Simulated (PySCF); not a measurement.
# From one method to the next for SrO

What do other methods print for SrO?

Computed with PySCF 2.14.0. Level: each script names its method and basis.

5 further runs of the same task are left out: 3 for a known fault of the program, 2 that didn't finish.

## 1. Where the work starts

SrO: 2 atoms, charge 0, spin multiplicity 1.

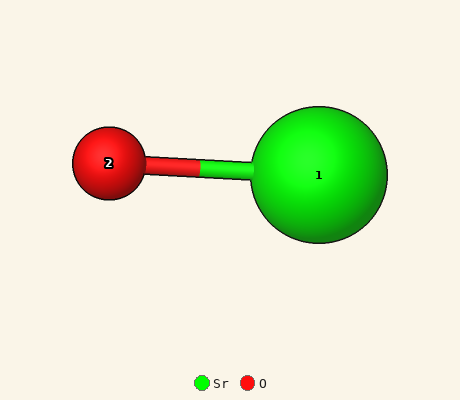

Start geometry, drawn with strontium green, oxygen red; atoms are numbered from 1 in the order of the file.

## 2. Base script

The input, input.py:

```python
from pyscf import gto, scf

mol = gto.M(
    atom='Sr 0 0 0; O 0 0 2.255',
    basis='def2-svp',
    ecp={'Sr': 'def2-svp'},
    charge=0,
    spin=0,
    symmetry=True,
    verbose=4,
)
mf = scf.RHF(mol)
mf.kernel()
mf.mulliken_pop()
mf.dip_moment()
print('orbital energies (hartree):', mf.mo_energy[..., max(0, mol.nelec[1]-3):mol.nelec[0]+3].round(4))
```

On the command line:

```
$ OMP_NUM_THREADS=1 python input.py
```

Standard output (excerpt; [...] marks lines left out):

```text
[lines on the frontier levels of each cycle are left out]
PySCF version 2.14.0

[INPUT] verbose = 4
[INPUT] num. atoms = 2
[INPUT] num. electrons = 18
[INPUT] charge = 0
[INPUT] spin (= nelec alpha-beta = 2S) = 0
[INPUT] symmetry True subgroup None
[INPUT] Mole.unit = angstrom
[INPUT] Symbol           X                Y                Z      unit          X                Y                Z       unit  Magmom
[INPUT]  1 Sr     0.000000000000   0.000000000000   0.000000000000 AA    0.000000000000   0.000000000000   0.000000000000 Bohr   0.0
[INPUT]  2 O      0.000000000000   0.000000000000   2.255000000000 AA    0.000000000000   0.000000000000   4.261332410894 Bohr   0.0

nuclear repulsion = 18.7734708973836
point group symmetry = Coov
symmetry origin: [0.         0.         0.74110129]
symmetry axis x: [1. 0. 0.]
symmetry axis y: [0. 1. 0.]
symmetry axis z: [0. 0. 1.]
num. orbitals of irrep A1 = 15
num. orbitals of irrep E1x = 8
num. orbitals of irrep E1y = 8
num. orbitals of irrep E2x = 3
num. orbitals of irrep E2y = 3
number of shells = 15
number of NR pGTOs = 73
number of NR cGTOs = 37
basis = def2-svp
ecp = {'Sr': 'def2-svp'}

******** <class 'pyscf.scf.hf_symm.SymAdaptedRHF'> ********
method = SymAdaptedRHF
initial guess = minao
damping factor = 0
level_shift factor = 0
DIIS = <class 'pyscf.scf.diis.CDIIS'>
diis_start_cycle = 1
diis_space = 8
diis_damp = 0
SCF conv_tol = 1e-09
SCF conv_tol_grad = None
SCF max_cycles = 50
direct_scf = True
direct_scf_tol = 1e-13
Freeze 0 electrons in irreps []
    18 free electrons in irreps A1 E1x E1y E2x E2y
Set gradient conv threshold to 3.16228e-05
Initial guess from minao.
init E= -93.5223651176648
cycle= 1 E= -104.365041465197  delta_E= -10.8  |g|= 1.49  |ddm|= 2.85
cycle= 2 E= -97.3929751391337  delta_E= 6.97  |g|= 2.46  |ddm|= 4.15
cycle= 3 E= -104.501512753301  delta_E= -7.11  |g|= 1.39  |ddm|=  3.9
cycle= 4 E= -104.600064075838  delta_E= -0.0986  |g|= 1.22  |ddm|= 0.138
cycle= 5 E= -105.006460720564  delta_E= -0.406  |g|= 0.24  |ddm|=  1.1
cycle= 6 E= -105.031970675281  delta_E= -0.0255  |g|= 0.0652  |ddm|= 0.438
cycle= 7 E= -105.032606470963  delta_E= -0.000636  |g|= 0.0398  |ddm|= 0.059
cycle= 8 E= -105.032981663029  delta_E= -0.000375  |g|= 0.00897  |ddm|= 0.0451
cycle= 9 E= -105.033007318782  delta_E= -2.57e-05  |g|= 0.00175  |ddm|= 0.0139
cycle= 10 E= -105.033008786811  delta_E= -1.47e-06  |g|= 0.000525  |ddm|= 0.00511
cycle= 11 E= -105.033009024096  delta_E= -2.37e-07  |g|= 0.00016  |ddm|= 0.00181
cycle= 12 E= -105.0330090539  delta_E= -2.98e-08  |g|= 6.6e-05  |ddm|= 0.000579
cycle= 13 E= -105.033009066403  delta_E= -1.25e-08  |g|= 3.23e-05  |ddm|= 0.000457
cycle= 14 E= -105.0330090715  delta_E= -5.1e-09  |g|= 1.26e-05  |ddm|= 0.000446
cycle= 15 E= -105.033009072011  delta_E= -5.11e-10  |g|= 3.64e-06  |ddm|= 0.000123
Extra cycle  E= -105.033009072023  delta_E= -1.22e-11  |g|= 3.66e-06  |ddm|= 1.08e-05
converged SCF energy = -105.033009072023
 ** Mulliken pop  **
pop of  0 Sr 4s           0.73643
pop of  0 Sr 5s           1.22521
pop of  0 Sr 6s           0.26480
pop of  0 Sr 7s          -0.03919
pop of  0 Sr 4px          1.94310
pop of  0 Sr 4py          1.94310
pop of  0 Sr 4pz          1.92986
pop of  0 Sr 5px          0.08161
pop of  0 Sr 5py          0.08161
pop of  0 Sr 5pz          0.07763
pop of  0 Sr 6px          0.05747
pop of  0 Sr 6py          0.05747
pop of  0 Sr 6pz          0.04313
pop of  0 Sr 4dxy         0.00000
pop of  0 Sr 4dyz         0.18071
pop of  0 Sr 4dz^2        0.21734
pop of  0 Sr 4dxz         0.18071
pop of  0 Sr 4dx2-y2      0.00000
pop of  0 Sr 5dxy         0.00000
pop of  0 Sr 5dyz         0.08500
pop of  0 Sr 5dz^2        0.01926
pop of  0 Sr 5dxz         0.08500
pop of  0 Sr 5dx2-y2      0.00000
pop of  1 O 1s            1.99190
pop of  1 O 2s            1.06890
pop of  1 O 3s            0.86588
pop of  1 O 2px           0.86447
pop of  1 O 2py           0.86447
pop of  1 O 2pz           0.89107
pop of  1 O 3px           0.78706
pop of  1 O 3py           0.78706
pop of  1 O 3pz           0.70702
pop of  1 O 3dxy          0.00000
pop of  1 O 3dyz          0.00057
pop of  1 O 3dz^2         0.00074
pop of  1 O 3dxz          0.00057
pop of  1 O 3dx2-y2       0.00000
 ** Mulliken atomic charges  **
charge of    0Sr =      0.82971
charge of    1O =     -0.82971
Dipole moment(X, Y, Z, Debye):  0.00000,  0.00000, -13.38762
orbital energies (hartree): [-0.2516 -0.2377 -0.2377 -0.0296  0.0218  0.0218]
```

Run time: 0.5 s. Hardware: 1 thread of Intel Xeon 6975P-C, shared host; peak memory 0.1 GiB.

It gives: E(SCF) = -105.033009 Eh, 15 cycles, μ = 13.39 D.

The bond length is a typed value, not an optimised one.

## 3. B3pw91 (RKS)

Run 1 changes functional: none (Hartree–Fock) → b3pw91; SCF type: RHF → RKS.

input.py: that of step 2 with these lines changed.

```diff
@@ -1,2 +1,2 @@
-from pyscf import gto, scf
+from pyscf import gto, dft
 
@@ -11,3 +11,3 @@
 )
-mf = scf.RHF(mol)
+mf = dft.RKS(mol, xc='b3pw91')
 mf.kernel()
```

On the command line:

```
$ OMP_NUM_THREADS=1 python input.py
```

Standard output:

```text
[... 30 set-up lines left out, the same as in an earlier log ...]
******** <class 'pyscf.dft.rks_symm.SymAdaptedRKS'> ********
method = SymAdaptedRKS
[... 12 set-up lines left out, the same as in an earlier log ...]
XC library pyscf.dft.libxc version 7.0.0
    S. Lehtola, C. Steigemann, M. J.T. Oliveira, and M. A.L. Marques.,  SoftwareX 7, 1–5 (2018)
XC functionals = b3pw91
    A. D. Becke.,  J. Chem. Phys. 98, 5648 (1993)
radial grids:
    Treutler-Ahlrichs [JCP 102, 346 (1995); DOI:10.1063/1.469408] (M4) radial grids
[... 1 set-up line left out, the same as in an earlier log ...]
becke partition: Becke, JCP 88, 2547 (1988); DOI:10.1063/1.454033
pruning grids: <function nwchem_prune>
grids dens level: 3
symmetrized grids: True
atomic radii adjust function: <function treutler_atomic_radii_adjust>
small_rho_cutoff = 0
[... 4 set-up lines left out, the same as in an earlier log ...]
tot grids = 35992
init E= -93.8082951051495
HOMO (A1) = -0.186243440678705  LUMO (A1) = 0.0199356624378915  gap/eV = 5.61042
cycle= 1 E= -104.462903202221  delta_E= -10.7  |g|=  2.1  |ddm|= 3.33
HOMO (E2y) = -0.205240935175812  LUMO (E1y) = -0.195303596053143  gap/eV = 0.27041
cycle= 2 E= -91.0296262999884  delta_E= 13.4  |g|= 3.29  |ddm|= 6.81
HOMO (A1) = -0.685123199330551  LUMO (A1) = -0.0626575154518427  gap/eV = 16.93815
cycle= 3 E= -104.571844781844  delta_E= -13.5  |g|= 2.15  |ddm|= 6.29
HOMO (A1) = -0.567726731881514  LUMO (A1) = -0.0433608425568544  gap/eV = 14.26872
cycle= 4 E= -104.861575949521  delta_E= -0.29  |g|= 1.83  |ddm|= 0.272
HOMO (E1y) = -0.12829060984102  LUMO (A1) = -0.0753228137463999  gap/eV = 1.44133
cycle= 5 E= -105.765273745541  delta_E= -0.904  |g|= 0.408  |ddm|= 1.65
HOMO (E1y) = -0.161315169896145  LUMO (A1) = -0.0758099733558772  gap/eV = 2.32671
cycle= 6 E= -105.794395213108  delta_E= -0.0291  |g|= 0.157  |ddm|= 0.217
HOMO (E1y) = -0.149456646915959  LUMO (A1) = -0.0826800905106282  gap/eV = 1.81708
cycle= 7 E= -105.801400877722  delta_E= -0.00701  |g|= 0.0604  |ddm|= 0.265
HOMO (E1y) = -0.14980799481766  LUMO (A1) = -0.0827229682201924  gap/eV = 1.82548
cycle= 8 E= -105.802133477879  delta_E= -0.000733  |g|= 0.0331  |ddm|= 0.037
HOMO (E1y) = -0.151566296447208  LUMO (A1) = -0.0828397677780472  gap/eV = 1.87014
cycle= 9 E= -105.802404637606  delta_E= -0.000271  |g|= 0.00445  |ddm|= 0.0241
HOMO (E1y) = -0.152188895967398  LUMO (A1) = -0.0829786131455812  gap/eV = 1.88331
cycle= 10 E= -105.802412530222  delta_E= -7.89e-06  |g|= 0.000822  |ddm|= 0.0087
HOMO (E1y) = -0.152444777124926  LUMO (A1) = -0.0830781566120322  gap/eV = 1.88756
cycle= 11 E= -105.802412844093  delta_E= -3.14e-07  |g|= 0.000333  |ddm|= 0.00273
HOMO (E1y) = -0.152396706134041  LUMO (A1) = -0.0830672821726886  gap/eV = 1.88655
cycle= 12 E= -105.802412873945  delta_E= -2.99e-08  |g|= 4.38e-05  |ddm|= 0.000369
HOMO (E1y) = -0.152403389103748  LUMO (A1) = -0.0830692074504604  gap/eV = 1.88668
cycle= 13 E= -105.802412874487  delta_E= -5.42e-10  |g|= 2.93e-06  |ddm|= 5.51e-05
HOMO (E1y) = -0.152401950941609  LUMO (A1) = -0.0830691299172344  gap/eV = 1.88664
Extra cycle  E= -105.802412874413  delta_E= 7.42e-11  |g|= 1.76e-05  |ddm|= 1.92e-05
converged SCF energy = -105.802412874413
 ** Mulliken pop  **
pop of  0 Sr 4s           0.74373
pop of  0 Sr 5s           1.22441
pop of  0 Sr 6s           0.36988
pop of  0 Sr 7s          -0.02151
pop of  0 Sr 4px          1.94088
pop of  0 Sr 4py          1.94088
pop of  0 Sr 4pz          1.93059
pop of  0 Sr 5px          0.07940
pop of  0 Sr 5py          0.07940
pop of  0 Sr 5pz          0.07056
pop of  0 Sr 6px          0.04382
pop of  0 Sr 6py          0.04382
pop of  0 Sr 6pz          0.08010
pop of  0 Sr 4dxy         0.00000
pop of  0 Sr 4dyz         0.24342
pop of  0 Sr 4dz^2        0.23985
pop of  0 Sr 4dxz         0.24342
pop of  0 Sr 4dx2-y2      0.00000
pop of  0 Sr 5dxy         0.00000
pop of  0 Sr 5dyz         0.08107
pop of  0 Sr 5dz^2        0.01313
pop of  0 Sr 5dxz         0.08107
pop of  0 Sr 5dx2-y2      0.00000
pop of  1 O 1s            1.99012
pop of  1 O 2s            1.10667
pop of  1 O 3s            0.83102
pop of  1 O 2px           0.90419
pop of  1 O 2py           0.90419
pop of  1 O 2pz           0.84214
pop of  1 O 3px           0.70679
pop of  1 O 3py           0.70679
pop of  1 O 3pz           0.57868
pop of  1 O 3dxy          0.00000
pop of  1 O 3dyz          0.00044
pop of  1 O 3dz^2         0.00064
pop of  1 O 3dxz          0.00044
pop of  1 O 3dx2-y2       0.00000
 ** Mulliken atomic charges  **
charge of    0Sr =      0.57210
charge of    1O =     -0.57210
Dipole moment(X, Y, Z, Debye):  0.00000,  0.00000, -9.59955
orbital energies (hartree): [-0.1622 -0.1524 -0.1524 -0.0831 -0.0225 -0.0225]
```

Run time: 1.3 s. Hardware: 1 thread of Intel Xeon 6975P-C, shared host; peak memory 0.16 GiB.

This run: E(SCF) = -105.802413 Eh, 13 cycles, μ = 9.60 D.

## 4. O3lyp (RKS)

Run 2 changes functional: none (Hartree–Fock) → o3lyp; SCF type: RHF → RKS.

input.py: that of step 2 with these lines changed.

```diff
@@ -1,2 +1,2 @@
-from pyscf import gto, scf
+from pyscf import gto, dft
 
@@ -11,3 +11,3 @@
 )
-mf = scf.RHF(mol)
+mf = dft.RKS(mol, xc='o3lyp')
 mf.kernel()
```

On the command line:

```
$ OMP_NUM_THREADS=1 python input.py
```

Standard output:

```text
[... 46 set-up lines left out, the same as in an earlier log ...]
XC functionals = o3lyp
    W.-M. Hoe, A. J. Cohen, and N. C. Handy.,  Chem. Phys. Lett. 341, 319–328 (2001)
    A. J. Cohen and N. C. Handy.,  Mol. Phys. 99, 607 (2001)
[... 14 set-up lines left out, the same as in an earlier log ...]
init E= -93.7771990683409
HOMO (A1) = -0.171593294056883  LUMO (A1) = -0.000983674600917084  gap/eV = 4.64252
cycle= 1 E= -104.230049183965  delta_E= -10.5  |g|= 2.29  |ddm|= 3.47
HOMO (A1) = -0.238439364346236  LUMO (E1y) = -0.231758163706874  gap/eV = 0.18180
cycle= 2 E= -90.444717126526  delta_E= 13.8  |g|= 2.78  |ddm|= 7.02
HOMO (E1y) = -0.662995603497887  LUMO (A1) = -0.16020805980542  gap/eV = 13.68155
cycle= 3 E= -103.326518904278  delta_E= -12.9  |g|= 3.04  |ddm|=  6.6
HOMO (E1y) = -0.670276960909122  LUMO (A1) = -0.164438870980742  gap/eV = 13.76456
cycle= 4 E= -103.263421294196  delta_E= 0.0631  |g|= 3.07  |ddm|= 0.0471
HOMO (A1) = -0.620701339109509  LUMO (A1) = -0.0486330619843294  gap/eV = 15.56677
cycle= 5 E= -104.053959350848  delta_E= -0.791  |g|= 2.62  |ddm|= 0.706
HOMO (A1) = -0.624187231332083  LUMO (A1) = -0.0485667203502516  gap/eV = 15.66343
cycle= 6 E= -104.037697826657  delta_E= 0.0163  |g|= 2.63  |ddm|= 0.0147
HOMO (A1) = -0.607410536094839  LUMO (A1) = -0.052108068342811  gap/eV = 15.11055
cycle= 7 E= -104.164097638296  delta_E= -0.126  |g|= 2.55  |ddm|= 0.18
HOMO (A1) = -0.466645030019425  LUMO (A1) = -0.0636719593267259  gap/eV = 10.96546
cycle= 8 E= -104.67138627112  delta_E= -0.507  |g|= 2.12  |ddm|= 0.415
HOMO (E1y) = -0.316138066837183  LUMO (A1) = -0.0766469609290823  gap/eV = 6.51688
cycle= 9 E= -105.120269083199  delta_E= -0.449  |g|= 1.66  |ddm|= 0.452
HOMO (E1y) = -0.250864994002026  LUMO (A1) = -0.0888551659320278  gap/eV = 4.40851
cycle= 10 E= -105.479429339167  delta_E= -0.359  |g|=  1.1  |ddm|= 0.435
HOMO (E1y) = -0.0697273145560403  LUMO (A1) = -0.0542974127420131  gap/eV = 0.41987
cycle= 11 E= -98.6709065900911  delta_E= 6.81  |g|= 2.51  |ddm|= 3.72
HOMO (E1y) = -0.155307377238053  LUMO (A1) = -0.115691310353451  gap/eV = 1.07801
cycle= 12 E= -105.81324967449  delta_E= -7.14  |g|= 0.081  |ddm|= 3.57
HOMO (E1y) = -0.118037087675427  LUMO (A1) = -0.0924389540960675  gap/eV = 0.69656
cycle= 13 E= -105.775797533295  delta_E= 0.0375  |g|= 0.387  |ddm|= 0.594
HOMO (E1y) = -0.12007651024288  LUMO (A1) = -0.0939276085926863  gap/eV = 0.71155
cycle= 14 E= -105.767692957597  delta_E= 0.0081  |g|= 0.429  |ddm|= 0.0482
HOMO (E1y) = -0.134941781143546  LUMO (A1) = -0.0959422134061185  gap/eV = 1.06123
cycle= 15 E= -105.814899607759  delta_E= -0.0472  |g|= 0.0758  |ddm|= 0.372
HOMO (E1y) = -0.137668565359303  LUMO (A1) = -0.094792356468254  gap/eV = 1.16672
cycle= 16 E= -105.81636756543  delta_E= -0.00147  |g|= 0.018  |ddm|= 0.0602
HOMO (E1y) = -0.138884320621956  LUMO (A1) = -0.0950063782758299  gap/eV = 1.19398
cycle= 17 E= -105.816452898745  delta_E= -8.53e-05  |g|= 0.00255  |ddm|= 0.0204
HOMO (E1y) = -0.138754241031199  LUMO (A1) = -0.0949805849865406  gap/eV = 1.19114
cycle= 18 E= -105.816454507908  delta_E= -1.61e-06  |g|= 0.000434  |ddm|= 0.00228
HOMO (E1y) = -0.13873270452196  LUMO (A1) = -0.0949803374476019  gap/eV = 1.19056
cycle= 19 E= -105.816454556643  delta_E= -4.87e-08  |g|= 0.000119  |ddm|= 0.000614
HOMO (E1y) = -0.138739300855848  LUMO (A1) = -0.0949800242965466  gap/eV = 1.19075
cycle= 20 E= -105.816454560472  delta_E= -3.83e-09  |g|= 1.16e-05  |ddm|= 0.000107
HOMO (E1y) = -0.138739961255583  LUMO (A1) = -0.0949799237695146  gap/eV = 1.19077
cycle= 21 E= -105.816454560508  delta_E= -3.66e-11  |g|= 3.63e-07  |ddm|= 1.16e-05
HOMO (E1y) = -0.13873977375261  LUMO (A1) = -0.0949798926579497  gap/eV = 1.19077
Extra cycle  E= -105.816454560506  delta_E= 2.22e-12  |g|= 2.86e-06  |ddm|= 3.22e-06
converged SCF energy = -105.816454560506
 ** Mulliken pop  **
pop of  0 Sr 4s           0.74413
pop of  0 Sr 5s           1.22746
pop of  0 Sr 6s           0.37762
pop of  0 Sr 7s          -0.00649
pop of  0 Sr 4px          1.94460
pop of  0 Sr 4py          1.94460
pop of  0 Sr 4pz          1.93896
pop of  0 Sr 5px          0.07278
pop of  0 Sr 5py          0.07278
pop of  0 Sr 5pz          0.05926
pop of  0 Sr 6px          0.04790
pop of  0 Sr 6py          0.04790
pop of  0 Sr 6pz          0.09434
pop of  0 Sr 4dxy         0.00000
pop of  0 Sr 4dyz         0.24006
pop of  0 Sr 4dz^2        0.22194
pop of  0 Sr 4dxz         0.24006
pop of  0 Sr 4dx2-y2      0.00000
pop of  0 Sr 5dxy         0.00000
pop of  0 Sr 5dyz         0.08638
pop of  0 Sr 5dz^2        0.01522
pop of  0 Sr 5dxz         0.08638
pop of  0 Sr 5dx2-y2      0.00000
pop of  1 O 1s            1.99033
pop of  1 O 2s            1.11788
pop of  1 O 3s            0.82407
pop of  1 O 2px           0.91074
pop of  1 O 2py           0.91074
pop of  1 O 2pz           0.83162
pop of  1 O 3px           0.69712
pop of  1 O 3py           0.69712
pop of  1 O 3pz           0.56304
pop of  1 O 3dxy          0.00000
pop of  1 O 3dyz          0.00041
pop of  1 O 3dz^2         0.00062
pop of  1 O 3dxz          0.00041
pop of  1 O 3dx2-y2       0.00000
 ** Mulliken atomic charges  **
charge of    0Sr =      0.54410
charge of    1O =     -0.54410
Dipole moment(X, Y, Z, Debye):  0.00000,  0.00000, -9.16694
orbital energies (hartree): [-0.1516 -0.1387 -0.1387 -0.095  -0.0357 -0.0357]
```

Wall time 1.6 s (1 thread of Intel Xeon 6975P-C, shared host).

Result: E(SCF) = -105.816455 Eh, μ = 9.17 D.

(Part 1 of 2 ends here.)
